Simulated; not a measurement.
# interstitial Si in SiC: molecular dynamics

The plan is to see whether the interstitial stays in its void or moves on. The start is relaxed first. Runs: 60 steps of 1 fs at constant energy, with velocities drawn for 1800 K; 170 steps of 1 fs at constant energy, with velocities drawn for 1260 K. The host cell (F-43m) has 16 atoms; the extra atom is the last.

All numbers below are computed with an electronic-structure code (DFT r2SCAN+D3(BJ), plane waves, PAW, scalar-relativistic, no spin polarisation).

## (1) The system as given

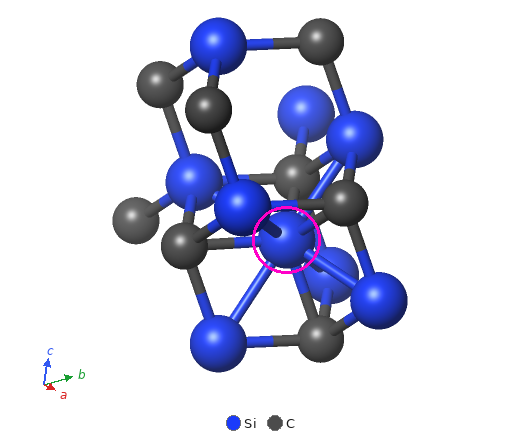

The starting structure, seen slightly off an axis (silicon blue, carbon dark grey). Each atom of the cell is drawn once, at one copy chosen for all pictures, so bonds across the cell's faces may be missing. Ringed: Si17.

Its coordinates follow in the input file.

## (2) Preparing the start

File input.yaml:

```yaml
accuracy: low
crystal:
  lattice:
    - [0.0, 4.353993, 4.353993]
    - [4.353993, 0.0, 4.353993]
    - [4.353993, 4.353993, 0.0]
  atoms:
    - { symbol: Si, position: [0.125, 0.125, 0.125] }
    - { symbol: C, position: [0.0, 0.0, 0.0] }
    - { symbol: Si, position: [0.125, 0.125, 0.625] }
    - { symbol: C, position: [0.0, 0.0, 0.5] }
    - { symbol: Si, position: [0.125, 0.625, 0.125] }
    - { symbol: C, position: [0.0, 0.5, 0.0] }
    - { symbol: Si, position: [0.125, 0.625, 0.625] }
    - { symbol: C, position: [0.0, 0.5, 0.5] }
    - { symbol: Si, position: [0.625, 0.125, 0.125] }
    - { symbol: C, position: [0.5, 0.0, 0.0] }
    - { symbol: Si, position: [0.625, 0.125, 0.625] }
    - { symbol: C, position: [0.5, 0.0, 0.5] }
    - { symbol: Si, position: [0.625, 0.625, 0.125] }
    - { symbol: C, position: [0.5, 0.5, 0.0] }
    - { symbol: Si, position: [0.625, 0.625, 0.625] }
    - { symbol: C, position: [0.5, 0.5, 0.5] }
    - { symbol: Si, position: [0.8665091, 0.8770636, 0.379261] }
basis:
  ecutwfc: 500.0
kpoints:
  mp_grid: { grid: [2, 2, 2] }
hamiltonian:
  xc: r2scan
  dispersion: d3bj
  pseudopotentials: { kind: paw, paw: { folder: soft_1 } }
scf:
  occupations: { method: fermi_dirac, width: 0.02 }
  lower_state_search: "off"
relax:
  f_tol: 0.08
  max_steps: 25
  adjacent_minimum: "off"
```

Command:

```sh
> dft run input.yaml --threads 1 --pin off --max-ram 3072MiB --backend cpu --events-out ev --progress --plain --runs-dir out
```

Log (excerpt; [...] marks lines left out):

```text
Warning: the engine holds no damping parameters fitted to this dispersion correction and functional, so the run takes those fitted to r2scan beside the three-body term, which d3bj leaves out (hamiltonian.dispersion, under Limitations)
settings of this run that can trade accuracy for cost: accuracy: low. Do not mix this run's numbers with those of runs without the same settings; the input reference describes each key
Warning: RAYON_NUM_THREADS=1 ignored (pool sized by the plan → 1); use --threads N
[...]
Pseudopotentials: kind: paw
Pseudopotential: Si, paw, valence charge 4, recommended cutoff 500 eV (meta_gga), <dir>
Pseudopotential: C, paw, valence charge 4, recommended cutoff 500 eV (meta_gga), <dir>
Functional definition: r2SCAN
[...]
Crystal: 17 atoms, lattice volume = 165.080 Å³
[...]
k-points: 8
[...]
SCF iter   1: F=-7747.899751 eV  HF=-7766.605862 eV  |F-HF|=1.87e1  |Δ(HF+E_count)|=         —  Δρ=1.22e-1  dr2=3.08e1  dr2_τ=3.89e0  ethr=3.10e-3  ⟨swp⟩=7.6  Hψ=2110  notcnv=0  defer=34
[...]
relax step   1: F+E_penalty+E_count = -7759.16555277 eV  Δ(F+E_penalty+E_count) = +0.000e0 eV  max|allowed force component| = 4.735e0 eV/Å  Δτ_max = 0.0000 Å  (7 SCF iters, dr2 threshold 1.00e-4 eV, accepted)
[...]
relax step   2: F+E_penalty+E_count = -7760.28469146 eV  Δ(F+E_penalty+E_count) = -1.119e0 eV  max|allowed force component| = 1.915e0 eV/Å  Δτ_max = 0.0630 Å  (5 SCF iters, dr2 threshold 1.00e-4 eV, accepted)
[...]
relax step   3: F+E_penalty+E_count = -7760.54720675 eV  Δ(F+E_penalty+E_count) = -2.625e-1 eV  max|allowed force component| = 1.319e-1 eV/Å  Δτ_max = 0.0466 Å  (5 SCF iters, dr2 threshold 1.00e-4 eV, accepted)
[...]
SCF iter   5: F=-7760.551689 eV  HF=-7760.551689 eV  |F-HF|=8.45e-8  |Δ(HF+E_count)|=   2.13e-6  Δρ=1.03e-5  dr2=1.91e-7  dr2_τ=1.20e-8  ethr=2.33e-9  ⟨swp⟩=2.1  Hψ=593  notcnv=0  defer=3
```

## (3) The log goes on: start relaxed

Output, continued:

```text
SCF iter   6: F=-7760.551689 eV  HF=-7760.551689 eV  |F-HF|=1.26e-10  |Δ(HF+E_count)|=   1.70e-7  Δρ=1.73e-6  dr2=7.10e-9  dr2_τ=4.40e-10  ethr=1.47e-10  ⟨swp⟩=5.5  Hψ=1355  notcnv=0
SCF 4 converged in 6 iterations: F = -7760.551689 eV  dr2 = 7.10e-9
relax step   4: F+E_penalty+E_count = -7760.55168867 eV  Δ(F+E_penalty+E_count) = -4.482e-3 eV  max|allowed force component| = 9.386e-2 eV/Å  Δτ_max = 0.0049 Å  (6 SCF iters, accepted)
SCF iter   1: F=-7760.555851 eV  HF=-7760.556007 eV  |F-HF|=1.56e-4  |Δ(HF+E_count)|=         —  Δρ=1.66e-3  dr2=4.63e-3  dr2_τ=3.88e-3  ethr=6.59e-5  ⟨swp⟩=4.5  Hψ=902  notcnv=0  defer=3
automatic band count: iteration 1 solves 40 bands in place of 51: the levels show a gap, and the empty bands left out lie too high to hold charge; the band table lists the bands solved (type scf.n_extra_bands for more)
preconditioner: auto → Resta (q_TF=auto, 2.353 Å⁻¹)  ε∞=5.7  [insulator: Δε(μ)=0.235 eV  Ē_g=10.941 eV  σ=0.020 eV  W_gap=0.99  n_scr=26 (ndim 8)  ℏωp=23.8 eV  f_vac=0.000  D(μ)=0.38/eV (n_scr^D=0)  ε∞_Penn≈5.7]
SCF iter   2: F=-7760.556555 eV  HF=-7760.556327 eV  |F-HF|=2.28e-4  |Δ(HF+E_count)|=   3.20e-4  Δρ=1.03e-3  dr2=1.80e-3  dr2_τ=8.50e-6  ethr=6.81e-6  ⟨swp⟩=2.5  Hψ=564  notcnv=0  defer=3
SCF iter   3: F=-7760.556908 eV  HF=-7760.556839 eV  |F-HF|=6.91e-5  |Δ(HF+E_count)|=   5.12e-4  Δρ=2.38e-4  dr2=1.17e-4  dr2_τ=3.91e-6  ethr=2.65e-6  ⟨swp⟩=2.4  Hψ=677  notcnv=0  defer=3
SCF iter   4: F=-7760.556960 eV  HF=-7760.556953 eV  |F-HF|=7.43e-6  |Δ(HF+E_count)|=   1.14e-4  Δρ=7.99e-5  dr2=1.12e-5  dr2_τ=8.18e-7  ethr=1.73e-7  ⟨swp⟩=2.0  Hψ=624  notcnv=0  defer=3
SCF iter   5: F=-7760.556896 eV  HF=-7760.556895 eV  |F-HF|=7.32e-7  |Δ(HF+E_count)|=   5.76e-5  Δρ=2.47e-5  dr2=1.01e-6  dr2_τ=8.61e-8  ethr=1.64e-8  ⟨swp⟩=2.0  Hψ=595  notcnv=0  defer=3
SCF iter   6: F=-7760.556897 eV  HF=-7760.556897 eV  |F-HF|=2.58e-8  |Δ(HF+E_count)|=   1.34e-6  Δρ=4.14e-6  dr2=2.66e-8  dr2_τ=9.14e-10  ethr=1.47e-10  ⟨swp⟩=4.4  Hψ=1630  notcnv=0
SCF 5 converged in 6 iterations: F = -7760.556897 eV  dr2 = 2.66e-8
relax step   5: F+E_penalty+E_count = -7760.55689656 eV  Δ(F+E_penalty+E_count) = -5.208e-3 eV  max|allowed force component| = 3.078e-2 eV/Å  Δτ_max = 0.0108 Å  (6 SCF iters, accepted)
NSCF: frozen V_eff on 8 k-points
the search or the solves at the SCF's close seem to have found levels that the self-consistency loop had missed (the run counts 1). By its estimate they hold under 1e-12 electrons; where the run keeps them, the occupations were computed again with them
iter 1 solved again at ethr=3.91e-11 eV; its pass at ethr=3.10e-3 eV (dr2=2.66e-8 eV) is discarded
SCF iter   1: F=-7760.556897 eV  HF=-7760.556897 eV  |F-HF|=2.59e-8  |Δ(HF+E_count)|=         —  Δρ=4.14e-6  dr2=2.66e-8  dr2_τ=9.15e-10  ethr=3.91e-11  ⟨swp⟩=2.5  Hψ=1674  notcnv=0  defer=64
preconditioner: auto → Resta (q_TF=auto, 2.353 Å⁻¹)  ε∞=4.4  [insulator: Δε(μ)=0.227 eV  Ē_g=12.983 eV  σ=0.020 eV  W_gap=0.99  n_scr=26 (ndim 8)  ℏωp=23.8 eV  f_vac=0.000  D(μ)=0.42/eV (n_scr^D=0)  ε∞_Penn≈4.4]
SCF iter   2: F=-7760.556897 eV  HF=-7760.556897 eV  |F-HF|=1.52e-8  |Δ(HF+E_count)|=   2.08e-8  Δρ=2.71e-6  dr2=1.07e-8  dr2_τ=1.36e-10  ethr=3.91e-11  ⟨swp⟩=12.4  Hψ=1891  notcnv=0
SCF 6 converged in 2 iterations: F = -7760.556897 eV  dr2 = 1.07e-8
NSCF: frozen V_eff on 8 k-points
the band table was solved once a step of the walk had ended and its energy, with any forces and stress, was formed, with the checks that follow a solve (2020 applications of the Hamiltonian). They found nothing against the state; the energy, forces and stress were not computed again (output.eigenvalues in the input reference)
SCF converged after 2 iterations
Free energy (F): -7760.556897 eV
Harris-Foulkes:  -7760.556897 eV  (|F-HF|=1.52e-8)
Internal energy: -7760.555732 eV  (E = F + TS)
E sigma→0 (E₀):  -7760.556314 eV
Entropy (-TS):   -0.001165 eV (-0.069 meV/atom)
Fermi energy:    13.638575 eV
--- Per-component energies (eV) ---
  E_band       = 275.783892
  E_kinetic    = 1145.974472
  E_local      = -726.987868  (includes V_loc(G=0)·N_el)
  E_nonlocal   = 375.515038
  E_hartree    = 260.563115
  E_xc         = -874.621287
  E_vxc        = -1010.434987  (∫ρ·V_xc dr)
  E_paw        = -5478.261451  (= ΣΔE_a)
  E_vpaw       = -77.268969  (= ΣTr[D̂ρ^β])
  E_aug_tail   = 0.000132  (compensation charges beyond the density's cutoff)
  E_vtau       = 47.859680  (kinetic-family band-sum trace: ∫τ·v_τ [+ j·A + Jᵃ·Aᵃ] dr)
  E_ewald      = -2459.168820
  E_disp       = -2.682975  (pairwise vdW)
  E_core_change = -0.886089  (= ΣΔE_core)
  E_smearing   = -0.001165  (= −TS)
  E_closure    = -0.000000  (closes the sum)
  Σ components = -7760.556897   (vs F -7760.556897, Δ=0.00e0)
--- Forces (eV/Å), atoms counted from 1 ---
  atom   1  Si     0.00954882    -0.00734931     0.03079471
  atom   2  C      0.01466834     0.01631504    -0.01460518
  atom   3  Si    -0.00892980     0.00724355     0.00876026
  atom   4  C     -0.01674090    -0.01852130    -0.01672978
  atom   5  Si    -0.03080745    -0.00754677    -0.00984585
  atom   6  C     -0.00105865     0.00070027     0.00130190
  atom   7  Si     0.00907135     0.03027676    -0.00919535
  atom   8  C      0.01693964    -0.01860808     0.01686934
  atom   9  Si     0.00559150    -0.02262883    -0.00605086
  atom  10  C     -0.00253402     0.00493553    -0.00481196
  atom  11  Si     0.01996529    -0.00315977    -0.00543074
  atom  12  C     -0.03039034     0.03032594     0.03040724
  atom  13  Si    -0.00406929     0.00364759     0.00436977
  atom  14  C      0.00491736     0.00483677     0.00265765
  atom  15  Si     0.00514471    -0.00332818    -0.01993858
  atom  16  C     -0.00377545    -0.00789346     0.00400375
  atom  17  Si     0.01265279    -0.00905240    -0.01275107
  max |Σ_I F_I| component: 1.95e-4 eV/Å
--- Band table (eV; the first three rows and the last of 8) ---
  k-point 0: bands = ["-6.8993", "-3.4528", "-2.9895", "-2.9890", "-2.9888", "-1.4711", "-1.4706", "-1.4661", "-0.1263", "1.1273", "1.1275", "1.1276", "1.5269", "1.9410", "1.9411", "5.7779", "5.7780", "5.7802", "6.8716", "6.8731", "6.8732", "8.3366", "8.3371", "8.3427", "8.5680", "8.5681", "9.1039", "9.1041", "9.1063", "9.6631", "9.6633", "9.6658", "11.2897", "11.2897", "11.2914", "12.7786", "14.7743", "14.7750", "15.2821", "15.9797", "15.9801", "15.9840", "16.2595", "16.2628", "16.2633", "16.5275", "17.3660", "17.3662", "17.8823", "17.8825", "17.8845"]
  k-point 1: bands = ["-6.1459", "-5.1232", "-2.9108", "-2.7818", "-2.7784", "-2.2973", "-2.2331", "-2.2267", "1.2171", "2.3742", "2.4877", "2.4913", "2.7063", "2.7103", "4.3307", "5.4122", "5.4293", "5.4303", "5.5034", "5.7133", "5.8678", "5.8720", "6.8967", "6.8979", "7.5077", "7.5088", "7.6275", "7.9722", "9.1009", "9.1060", "9.2575", "9.2585", "12.7597", "13.5142", "13.5147", "13.7865", "14.1075", "14.1086", "16.0097", "16.4097", "17.0315", "17.6071", "17.6078", "17.7541", "18.1701", "18.1756", "18.4400", "18.4403", "18.7657", "18.7669", "19.5773"]
  k-point 2: bands = ["-6.1458", "-5.1234", "-2.9106", "-2.7817", "-2.7784", "-2.2969", "-2.2336", "-2.2269", "1.2170", "2.3743", "2.4882", "2.4919", "2.7056", "2.7099", "4.3303", "5.4124", "5.4295", "5.4308", "5.5033", "5.7137", "5.8676", "5.8718", "6.8968", "6.8982", "7.5070", "7.5082", "7.6266", "7.9733", "9.1017", "9.1067", "9.2568", "9.2576", "12.7604", "13.5142", "13.5153", "13.7864", "14.1071", "14.1081", "16.0101", "16.4095", "17.0318", "17.6066", "17.6073", "17.7535", "18.1714", "18.1762", "18.4396", "18.4401", "18.7654", "18.7664", "19.5798"]
  k-point 7: bands = ["-6.1459", "-5.1234", "-2.9106", "-2.7817", "-2.7784", "-2.2969", "-2.2335", "-2.2269", "1.2170", "2.3743", "2.4881", "2.4918", "2.7057", "2.7100", "4.3304", "5.4124", "5.4295", "5.4307", "5.5033", "5.7137", "5.8677", "5.8718", "6.8967", "6.8981", "7.5071", "7.5083", "7.6267", "7.9732", "9.1016", "9.1066", "9.2569", "9.2577", "12.7603", "13.5142", "13.5152", "13.7865", "14.1072", "14.1082", "16.0101", "16.4096", "17.0318", "17.6066", "17.6073", "17.7535", "18.1713", "18.1761", "18.4396", "18.4402", "18.7654", "18.7665", "19.5796"]
--- Relaxed structure (5 steps of the walk, 5 accepted, 0 SCFs on fresh bases) ---
  F+E_penalty+E_count = -7760.55689656 eV   max|allowed force component| = 3.078e-2 eV/Å
  atoms:
    - { symbol: Si, position: [0.13787894082371496, 0.1383122708496096, 0.11198818430930738] }
    - { symbol: C, position: [-0.0007828158161217159, 0.0001884250877660486, 0.0003956807916179839] }
    - { symbol: Si, position: [0.1243816037196382, 0.1251629175183943, 0.6252914018556133] }
    - { symbol: C, position: [-0.0007652163072556085, 0.0001349566592702832, 0.5003441307531917] }
    - { symbol: Si, position: [0.1378794836988257, 0.6118136157310632, 0.11199027009996737] }
    - { symbol: C, position: [-0.004458805198246096, 0.5014439221870912, 0.0015644154710220959] }
    - { symbol: Si, position: [0.1378879432383217, 0.6118364834266321, 0.6384297349025699] }
    - { symbol: C, position: [-0.0007671610424845321, 0.5002830527087693, 0.5003410090726036] }
    - { symbol: Si, position: [0.611015559515539, 0.13833382055181812, 0.11231297519190614] }
    - { symbol: C, position: [0.5009501475623515, -0.0038369531857478933, 0.0014816242243327893] }
    - { symbol: Si, position: [0.6110583211753997, 0.13832191403636085, 0.6384353716196365] }
    - { symbol: C, position: [0.4997140946578707, 3.7463940144977226e-5, 0.5002014284879799] }
    - { symbol: Si, position: [0.624475233511349, 0.6251244319172065, 0.12526669558542947] }
    - { symbol: C, position: [0.5009498492857759, 0.5013987119490076, 0.0014811778086686322] }
    - { symbol: Si, position: [0.6110604331365438, 0.6121774928532949, 0.6384356772214312] }
    - { symbol: C, position: [0.5009652396396345, 0.5013604786110666, 0.49630742664156813] }
    - { symbol: Si, position: [0.875066248399143, 0.8749705951582537, 0.3749937959631541] }
settings of this run that can trade accuracy for cost: accuracy: low. Do not mix this run's numbers with those of runs without the same settings; the input reference describes each key
```

Run time: 62 s. Hardware: 1 thread of Arm Neoverse V2, shared host; peak memory 0.58 GiB.

Step by step:

```tsv
step	energy from step 1 (eV/cell)	largest force component (eV/Å)
1	0.0000	4.7345
2	-1.1191	1.9147
3	-1.3817	0.1319
4	-1.3861	0.0939
5	-1.3913	0.0308
```

Step 1 is the start.

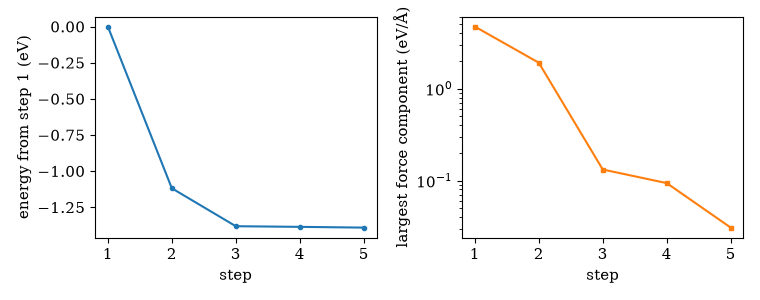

Energy and largest force along the relaxation.

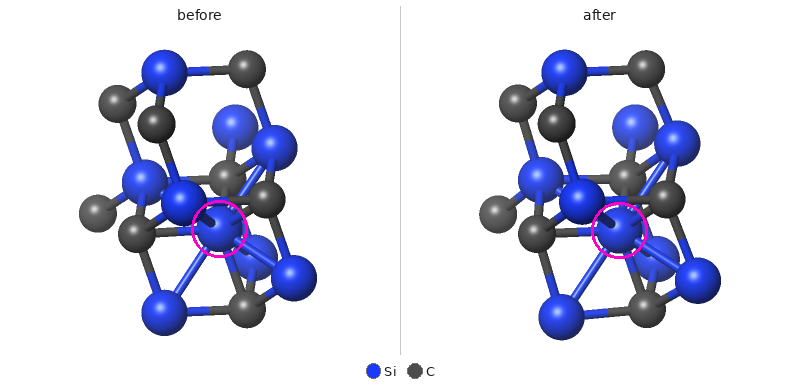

Before and after, at one scale. Each atom of the cell is drawn once, at one copy chosen for all pictures, so bonds across the cell's faces may be missing.

The largest move, 0.12 Å, is shared by several atoms, Si15 among them.

## (4) Run 1

60 steps of 1 fs at constant energy, with velocities drawn for 1800 K, from the relaxed start.

File input.yaml:

```yaml
accuracy: low
crystal:
  lattice:
    - [0.0, 4.353993, 4.353993]
    - [4.353993, 0.0, 4.353993]
    - [4.353993, 4.353993, 0.0]
  atoms:
    - { symbol: Si, position: [0.13787894, 0.13831227, 0.11198818] }
    - { symbol: C, position: [-0.00078282, 0.00018843, 0.00039568] }
    - { symbol: Si, position: [0.1243816, 0.12516292, 0.6252914] }
    - { symbol: C, position: [-0.00076522, 0.00013496, 0.50034413] }
    - { symbol: Si, position: [0.13787948, 0.61181362, 0.11199027] }
    - { symbol: C, position: [-0.00445881, 0.50144392, 0.00156442] }
    - { symbol: Si, position: [0.13788794, 0.61183648, 0.63842973] }
    - { symbol: C, position: [-0.00076716, 0.50028305, 0.50034101] }
    - { symbol: Si, position: [0.61101556, 0.13833382, 0.11231298] }
    - { symbol: C, position: [0.50095015, -0.00383695, 0.00148162] }
    - { symbol: Si, position: [0.61105832, 0.13832191, 0.63843537] }
    - { symbol: C, position: [0.49971409, 3.746e-05, 0.50020143] }
    - { symbol: Si, position: [0.62447523, 0.62512443, 0.1252667] }
    - { symbol: C, position: [0.50094985, 0.50139871, 0.00148118] }
    - { symbol: Si, position: [0.61106043, 0.61217749, 0.63843568] }
    - { symbol: C, position: [0.50096524, 0.50136048, 0.49630743] }
    - { symbol: Si, position: [0.87506625, 0.8749706, 0.3749938] }
basis:
  ecutwfc: 500.0
kpoints:
  mp_grid: { grid: [2, 2, 2] }
hamiltonian:
  xc: r2scan
  dispersion: d3bj
  pseudopotentials: { kind: paw, paw: { folder: soft_1 } }
scf:
  occupations: { method: fermi_dirac, width: 0.02 }
  lower_state_search: "off"
md:
  timestep: 1
  n_steps: 60
  ensemble: nve
  temperature: 1800.0
  initial_velocities: maxwell_boltzmann
  seed: 669963
```

Command:

```sh
> dft run input.yaml --threads 1 --pin off --max-ram 3072MiB --backend cpu --events-out ev --progress --plain --runs-dir out
```

Log (excerpt; [...] marks lines left out):

```text
Warning: md: disabling space-group detection — thermal motion breaks the input geometry's symmetry, so no spatial operation reduces the k-mesh or symmetrises the density; time reversal is kept, so that k and −k are solved as one point where they differ and the mesh holds both, and exact [...]
Warning: the engine holds no damping parameters fitted to this dispersion correction and functional, so the run takes those fitted to r2scan beside the three-body term, which d3bj leaves out (hamiltonian.dispersion, under Limitations)
settings of this run that can trade accuracy for cost: accuracy: low. Do not mix this run's numbers with those of runs without the same settings; the input reference describes each key
[...]
Warning: RAYON_NUM_THREADS=1 ignored (pool sized by the plan → 1); use --threads N
[...]
md step     3: t =     3.00 fs  T =  1628.1 K  F+E_penalty+E_count = -7760.19801495 eV  E_kin = 3.367098 eV  conserved = -7756.83091697 eV  (9 SCF iters)
[...]
md step     6: t =     6.00 fs  T =  1240.4 K  F+E_penalty+E_count = -7759.39408025 eV  E_kin = 2.565431 eV  conserved = -7756.82864970 eV  (6 SCF iters)
[...]
md step     9: t =     9.00 fs  T =   843.4 K  F+E_penalty+E_count = -7758.56934087 eV  E_kin = 1.744236 eV  conserved = -7756.82510483 eV  (5 SCF iters)
[...]
md step    11: t =    11.00 fs  T =   690.4 K  F+E_penalty+E_count = -7758.25224474 eV  E_kin = 1.427946 eV  conserved = -7756.82429830 eV  (5 SCF iters)
md step    12: t =    12.00 fs  T =   661.2 K  F+E_penalty+E_count = -7758.19204572 eV  E_kin = 1.367552 eV  conserved = -7756.82449384 eV  (4 SCF iters)
```

## (5) More of the same log: dynamics from the start

Output, continued (excerpt; [...] marks lines left out):

```text
md step    13: t =    13.00 fs  T =   662.5 K  F+E_penalty+E_count = -7758.19528945 eV  E_kin = 1.370246 eV  conserved = -7756.82504333 eV  (5 SCF iters)
[...]
md step    25: t =    25.00 fs  T =   876.9 K  F+E_penalty+E_count = -7758.64150678 eV  E_kin = 1.813555 eV  conserved = -7756.82795208 eV  (4 SCF iters)
[...]
  atom   8  C     -0.36137100    -0.71893857    -3.70529129
[...]
--- Band table (eV; the first three rows and the last of 8) ---
[...]
--- MD trajectory: 60 steps, t = 0.0 → 60.0 fs ---
  final state: T = 962.6 K   F+E_penalty+E_count = -7758.81831973 eV   E_kin = 1.990795 eV
  conserved energy: peak-to-peak 9.910e-3 eV (5.830e-4 eV/atom) over 60.0 fs
settings of this run that can trade accuracy for cost: accuracy: low. Do not mix this run's numbers with those of runs without the same settings; the input reference describes each key
```

It took 9.4 min on 1 thread of Arm Neoverse V2, shared host; peak memory 0.62 GiB.

(Part 1 of 3 ends here.)
